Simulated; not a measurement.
# Run report: ZnS, geometry relaxation

System: ZnS (P6₃mc, 4 atoms in the cell).
Method: DFT, PBE, plane-wave PAW, default files, scalar-relativistic, frozen cores, no spin polarisation.

Its volume is 0.94 times that of the source entry. It belongs to a series of runs on one base structure; here: volume scaled by 0.94, ions relaxed.

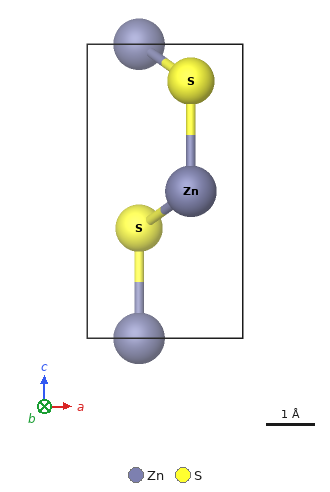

Fig. 1: The starting structure (ball-and-stick view of the cell of the calculation, along the b axis). Near neighbours in the crystal (not all of them lie inside the picture): Zn has 4 S at 2.29 to 2.30 Å; S has 4 Zn at 2.29 to 2.30 Å.

### Results in brief

- outcome: converged
- space group (tolerance 0.01 Å): P6₃mc (186)
- electrons treated: 36
- free energy: −8445.3361 eV
- Fermi energy: 7.814 eV
- gap on the k-point mesh: 2.45 eV
- pressure: 6.68 GPa
- final volume: 74.48 Å³
- field gradient V_zz (10²¹ V/m²): Zn 0.0490, Zn 0.0490, S 0.23, S 0.23
- largest force (length of the vector) at the end, held atoms and coordinates included: 0.019 eV/Å
- final cell: a = 3.745 Å, b = 3.745 Å, c = 6.133 Å, α = 90.00°, β = 90.00°, γ = 120.00°
- hardware: 1 thread of Intel Xeon @ 2.50GHz (Skylake/Cascade Lake), 189 GiB of memory available, shared host
- wall time: 66 s (CPU time 40 s; the host was busy)
- peak memory: 0.45 GiB

The program warns: the SCF threshold is looser than advised for the printed stress. The cell is under a pressure of 6.7 GPa at this level, so it is not at its equilibrium volume.

### Input file
```yaml
crystal:
  lattice:
    - [3.7446638178, 0.0, 0.0]
    - [-1.8723319089, 3.2429739948, 0.0]
    - [0.0, 0.0, 6.1328947508]
  atoms:
    - { symbol: Zn, position: [0.3333333333, 0.6666666667, 0.0] }
    - { symbol: Zn, position: [0.6666666667, 0.3333333333, 0.5] }
    - { symbol: S, position: [0.3333333333, 0.6666666667, 0.3748] }
    - { symbol: S, position: [0.6666666667, 0.3333333333, 0.8748] }
kpoints:
  mp_grid: { grid: [13, 13, 7] }
scf:
  occupations: { method: fermi_dirac, width: 0.02 }
hamiltonian:
  xc: pbe
  pseudopotentials: { kind: paw, frozen_core: stored }
output:
  forces: true
  stress: true
  populations: true
  efg: { quadrupole_moments_barn: { Zn: 0.122, S: -0.0694 } }
relax:
  f_tol: 0.02
  max_steps: 60
```

Launch command:
```bash
dft run input.yaml --threads 1 --pin off --max-ram 3072MiB --backend cpu --events-out ev --progress --plain --runs-dir out
```

### Log
```
Warning: output.stress: scf.convergence.dr2_threshold = 1e-7 eV (the SCF's general default) is looser than the 4e-10 eV advised for a printed stress (1e-10 eV for each atom of the cell: 4). What an SCF threshold leaves in a stress goes as its square root, and in the free energy as the threshold itself, and one threshold admits the most on a small cell: of the crystals measured, under no hybrid functional and no lock of the moments, on runs that ended without the residual-converged pass, on stresses that held no estimate of that error, the worst erred by over 100 MPa in a component at 1e-7 eV an atom and by under 5 at 1e-10. Every solve of this run answers to scf.convergence.dr2_threshold, and the tensor of one is reported: a single SCF on the reported geometry and on this run's grids (its basis.xc_grid and basis.ecutrho_ratio typed), with scf.convergence.dr2_threshold at 4e-10 eV or tighter, prints it and tightens no other solve. Else set scf.convergence.dr2_threshold to 4e-10 eV or tighter. The threshold is an SCF's pass mark: one that does not reach it within its budget of iterations ends unconverged, or closes short of it on a stop that the run arms, and scf.convergence.dr2_threshold's page says what that costs each kind of run
Engine: dft, x86_64-unknown-linux-gnu
Pseudopotentials: kind: paw
Pseudopotential: Zn, paw, valence charge 12, recommended cutoff 420 eV (normal), Zn.paw
Pseudopotential: S, paw, valence charge 6, recommended cutoff 420 eV (normal), S.paw
Functional definition: PBE
  parameter kappa = 0.804
  parameter beta = 0.06672455060314922
  exchange = pbe_x(kappa = kappa, mu = beta*pi^2/3)
  correlation = pbe_c(beta = beta)
Crystal: 4 atoms, lattice volume = 74.477 Å³
Basis set: ecut = 420 eV, 1449 PW (Γ), exchange–correlation on 54×54×90 points (8 copies of the dense FFT grid, shifted against one another)
Bands: 22, of which v1, the nominal top of the filled ones, is band 18 counted from 1 (17 counted from 0)
Symmetry: 12 space group operations
Space group: P63mc (ITA 186), of the structure as read, at distance tolerance 4.2e-5 Å
k-points: 84 of 1183 (time reversal used)
Non-local potential: Zn, projectors of the file, l = 0: 2, l = 1: 2, l = 2: 3, l = 3: 1
Non-local potential: S, projectors of the file, l = 0: 2, l = 1: 2, l = 2: 2
PAW form: soft (Blöchl's): semilocal exchange-correlation on the pseudo side does not see the compensation charge
PAW one-centre angular grid: Zn, 590 points (default); XC on 64 Gauss nodes
PAW one-centre angular grid: S, 110 points (default); XC on 64 Gauss nodes
Initial density: superposition of atomic densities (neutral atoms: chi_scale 0, normalization atom), corrected by the library's trained network
Initial wavefunctions: pseudopotential atomic-orbital guess
Functional: x = pbe(κ = 0.804, μ = 0.2195149727645171), c = pbe(β = 0.06672455060314922)
SCF iter   1: F=—  HF=-8445.335835 eV  |F-HF|=—  |Δ(HF+E_count)|=         —  Δρ=5.12e-4  dr2=1.46e-4  ethr=1.77e-3  ⟨swp⟩=6.3  Hψ=9140  notcnv=0
preconditioner: auto → Resta (q_TF=auto, 2.417 Å⁻¹)  ε∞=6.6  [insulator: Δε(μ)=2.444 eV  Ē_g=10.902 eV  σ=0.020 eV  W_gap=1.00  n_scr=22 (ndim 8)  ℏωp=25.8 eV  f_vac=0.031  D(μ)=0.00/eV (n_scr^D=0)  ε∞_Penn≈6.6]
SCF iter   2: F=—  HF=-8445.335980 eV  |F-HF|=—  |Δ(HF+E_count)|=   1.46e-4  Δρ=4.52e-4  dr2=1.08e-4  ethr=4.06e-7  ⟨swp⟩=2.7  Hψ=4454  notcnv=0
SCF iter   3: F=—  HF=-8445.336073 eV  |F-HF|=—  |Δ(HF+E_count)|=   9.22e-5  Δρ=1.19e-4  dr2=1.13e-5  ethr=3.00e-7  ⟨swp⟩=2.0  Hψ=3184  notcnv=0
iter 4 did not close the SCF: its close was put off for the readings that it lacked (scf_convergence_deferred on its scf_iter line)
SCF iter   4: F=-8445.336083 eV  HF=-8445.336088 eV  |F-HF|=4.94e-6  |Δ(HF+E_count)|=   1.54e-5  Δρ=7.81e-5  dr2=4.62e-6  ethr=3.14e-8  ⟨swp⟩=2.0  Hψ=3360  notcnv=0
iter 5 did not close the SCF: its close was put off for the readings that it lacked (scf_convergence_deferred on its scf_iter line)
SCF iter   5: F=-8445.336087 eV  HF=-8445.336087 eV  |F-HF|=3.43e-7  |Δ(HF+E_count)|=   1.30e-6  Δρ=2.68e-5  dr2=4.82e-7  ethr=1.28e-8  ⟨swp⟩=2.0  Hψ=3192  notcnv=0
SCF iter   6: F=-8445.336087 eV  HF=-8445.336087 eV  |F-HF|=2.15e-8  |Δ(HF+E_count)|=   4.23e-7  Δρ=1.20e-5  dr2=8.47e-8  ethr=1.34e-9  ⟨swp⟩=1.7  Hψ=5937  notcnv=0
SCF 1 converged in 6 iterations: F = -8445.336087 eV  dr2 = 8.47e-8
  greatest PAW one-centre occupation: 0.983 electrons in one spin orbital (limit 2), on the Zn atom at site 1 (counted from 0), in its partial waves of l = 2
relax step   1: F+E_penalty+E_count = -8445.33608723 eV  Δ(F+E_penalty+E_count) = +0.000e0 eV  max|allowed force component| = 1.908e-2 eV/Å  Δτ_max = 0.0000 Å  (6 SCF iters, dr2 threshold 1.00e-5 eV, accepted)
Initial density: handed on by an earlier stage of this run
Initial wavefunctions: those handed on with the density
iter 1 solved again at ethr=2.21e-10 eV; its pass at ethr=3.10e-3 eV (dr2=7.96e-8 eV) is discarded
SCF iter   1: F=—  HF=-8445.336133 eV  |F-HF|=—  |Δ(HF+E_count)|=         —  Δρ=1.17e-5  dr2=7.99e-8  ethr=2.21e-10  ⟨swp⟩=1.0  Hψ=5755  notcnv=0
preconditioner: auto → Resta (q_TF=auto, 2.417 Å⁻¹)  ε∞=6.6  [insulator: Δε(μ)=2.448 eV  Ē_g=10.903 eV  σ=0.020 eV  W_gap=1.00  n_scr=22 (ndim 8)  ℏωp=25.8 eV  f_vac=0.032  D(μ)=0.00/eV (n_scr^D=0)  ε∞_Penn≈6.6]
SCF iter   2: F=-8445.336087 eV  HF=-8445.336087 eV  |F-HF|=2.14e-8  |Δ(HF+E_count)|=   4.53e-5  Δρ=5.86e-6  dr2=2.84e-8  ethr=2.21e-10  ⟨swp⟩=4.0  Hψ=6170  notcnv=0
SCF 2 converged in 2 iterations: F = -8445.336087 eV  dr2 = 2.84e-8
relax step   2: F+E_penalty+E_count = -8445.33608725 eV  Δ(F+E_penalty+E_count) = -1.742e-8 eV  max|allowed force component| = 1.910e-2 eV/Å  Δτ_max = 0.0000 Å  (2 SCF iters, accepted)
NSCF: frozen V_eff on 84 k-points
the band table was solved once a step of the walk had ended and its energy, with any forces and stress, was formed, with the checks that follow a solve (8436 applications of the Hamiltonian). They found nothing against the state; the energy, forces and stress were not computed again (output.eigenvalues in the input reference)
SCF converged after 2 iterations
Free energy (F): -8445.336087 eV
Harris-Foulkes:  -8445.336087 eV  (|F-HF|=2.14e-8)
Internal energy: -8445.336087 eV  (E = F + TS)
E sigma→0 (E₀):  -8445.336087 eV
Fermi energy:    7.813817 eV
--- Per-component energies (eV) ---
  E_band       = 30.661878
  E_kinetic    = 480.010103
  E_local      = -4011.977501  (includes V_loc(G=0)·N_el)
  E_nonlocal   = 1284.541481
  E_hartree    = 1680.886213
  E_xc         = -470.638301
  E_vxc        = -281.565038  (∫ρ·V_xc dr)
  E_paw        = -4855.690525  (= ΣΔE_a)
  E_vpaw       = -802.118037  (= ΣTr[D̂ρ^β])
  E_aug_tail   = -0.000727  (compensation charges beyond the density's cutoff)
  E_ewald      = -2552.466830
  E_smearing   = -0.000000  (= −TS)
  E_closure    = 0.000000  (closes the sum)
  Σ components = -8445.336087   (vs F -8445.336087, Δ=0.00e0)
--- Forces (eV/Å), atoms counted from 1 ---
  atom   1  Zn     0.00000000    -0.00000000     0.01909061
  atom   2  Zn     0.00000000     0.00000000     0.01909061
  atom   3  S     -0.00000000    -0.00000000    -0.01910489
  atom   4  S     -0.00000000     0.00000000    -0.01910489
  max |Σ_I F_I| component: 2.86e-5 eV/Å
--- Stress (GPa, compression-positive) ---
        6.597461      -0.000000      -0.000000
       -0.000000       6.597461       0.000000
       -0.000000       0.000000       6.849615
  P = ⅓ Tr σ = 6.6815 GPa (66.815 kbar)
--- PAW observables at the nuclei: V_zz in 10²¹ V/m², potentials from the cell's mean, atoms counted from 1 ---
  atom   1  Zn V_zz =    +0.049017   η = 0.0000   by run symmetry: allowed   C_q = +0.1446 MHz
            electrostatic potential = -3942.325287 V   contact ρ = none
  atom   2  Zn V_zz =    +0.049017   η = 0.0000   by run symmetry: allowed   C_q = +0.1446 MHz
            electrostatic potential = -3942.325287 V   contact ρ = none
  atom   3  S  V_zz =    +0.232117   η = 0.0000   by run symmetry: allowed   C_q = -0.3895 MHz
            electrostatic potential = -1633.852332 V   contact ρ = none
  atom   4  S  V_zz =    +0.232117   η = 0.0000   by run symmetry: allowed   C_q = -0.3895 MHz
            electrostatic potential = -1633.852332 V   contact ρ = none
--- Band table (eV; the first three rows and the last of 84) ---
  k-point 0: bands = ["-7.0095", "-5.9642", "-0.0027", "0.0104", "0.0104", "0.1016", "0.1016", "0.5164", "0.5164", "0.6068", "0.6068", "0.7333", "0.9158", "5.6016", "5.6016", "6.5007", "6.5796", "6.5796", "9.0280", "9.7525", "12.8132", "12.8132"]
  k-point 1: bands = ["-6.9660", "-6.0267", "-0.0080", "0.0132", "0.0132", "0.0953", "0.0953", "0.4029", "0.5221", "0.5221", "0.6037", "0.6037", "1.4290", "5.6458", "5.6458", "6.0478", "6.5261", "6.5261", "9.4221", "9.8064", "12.8411", "12.8411"]
  k-point 2: bands = ["-6.8404", "-6.1944", "-0.0176", "0.0221", "0.0221", "0.0787", "0.0787", "0.1564", "0.5376", "0.5376", "0.5942", "0.5942", "2.1953", "5.1264", "5.7718", "5.7718", "6.3798", "6.3798", "9.9611", "10.0625", "12.8000", "12.9415"]
  k-point 83: bands = ["-5.7132", "-5.6873", "0.1179", "0.1220", "0.1625", "0.2290", "0.3980", "0.4051", "0.5246", "0.5287", "0.8873", "0.9338", "1.5726", "1.6628", "3.1458", "3.5450", "4.9863", "5.1173", "11.1390", "11.2499", "12.4784", "13.3173"]
--- Relaxed structure (2 steps of the walk, 2 accepted, 0 SCFs on fresh bases) ---
  F+E_penalty+E_count = -8445.33608725 eV   max|allowed force component| = 1.910e-2 eV/Å
  atoms:
    - { symbol: Zn, position: [0.33333333333333337, 0.6666666666666667, 0.0] }
    - { symbol: Zn, position: [0.6666666666666666, 0.33333333333333337, 0.5] }
    - { symbol: S, position: [0.33333333333333337, 0.6666666666666667, 0.3748] }
    - { symbol: S, position: [0.6666666666666666, 0.33333333333333337, 0.8748000000000001] }
--- Löwdin populations: 4 sites ---
  site symbol       q [e]
     0     Zn     10.7032
     1     Zn     10.7032
     2      S      7.0946
     3      S      7.0946
  spilling = 0.011237 (of n_electrons = 36.000000)
```

### File populations.tsv
```
# site	symbol	l	j	q
# orbitals = lowdin
# n_electrons = 36.000000
# spilling = 0.011237
0	Zn	0_4S	-	0.732217
0	Zn	2_3D	-	9.970958
1	Zn	0_4S	-	0.732217
1	Zn	2_3D	-	9.970958
2	S	0_3S	-	1.843150
2	S	1_3P	-	5.251411
3	S	0_3S	-	1.843150
3	S	1_3P	-	5.251411
```

### Trajectory as extended XYZ (Å, eV, eV/Å), 2 frames, from step=1 to step=2
```
4
Lattice="3.7447 0.0000 0.0000 -1.8723 3.2430 0.0000 0.0000 0.0000 6.1329" Properties=species:S:1:pos:R:3:forces:R:3 step=1 energy=-8445.33609
Zn    0.0000    2.1620    0.0000    0.0000   0.0000   0.0191
Zn    1.8723    1.0810    3.0664    0.0000   0.0000   0.0191
S     0.0000    2.1620    2.2986    0.0000   0.0000  -0.0191
S     1.8723    1.0810    5.3651    0.0000   0.0000  -0.0191
4
Lattice="3.7447 0.0000 0.0000 -1.8723 3.2430 0.0000 0.0000 0.0000 6.1329" Properties=species:S:1:pos:R:3:forces:R:3 step=2 energy=-8445.33609
Zn    0.0000    2.1620    0.0000    0.0000   0.0000   0.0191
Zn    1.8723    1.0810    3.0664    0.0000   0.0000   0.0191
S     0.0000    2.1620    2.2986    0.0000   0.0000  -0.0191
S     1.8723    1.0810    5.3651    0.0000   0.0000  -0.0191
```

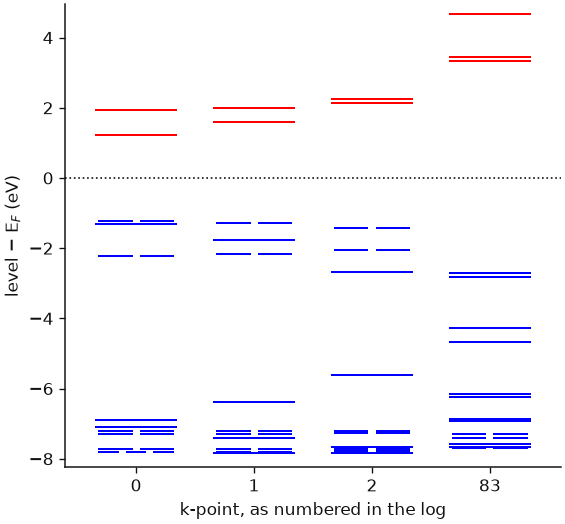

Fig. 2: Kohn–Sham levels near the Fermi level (dotted) at the few k-points that the log prints; levels within 0.02 eV of each other stand side by side. Among these points the highest filled and lowest empty levels are 2.45 eV apart, which is the gap on the mesh.
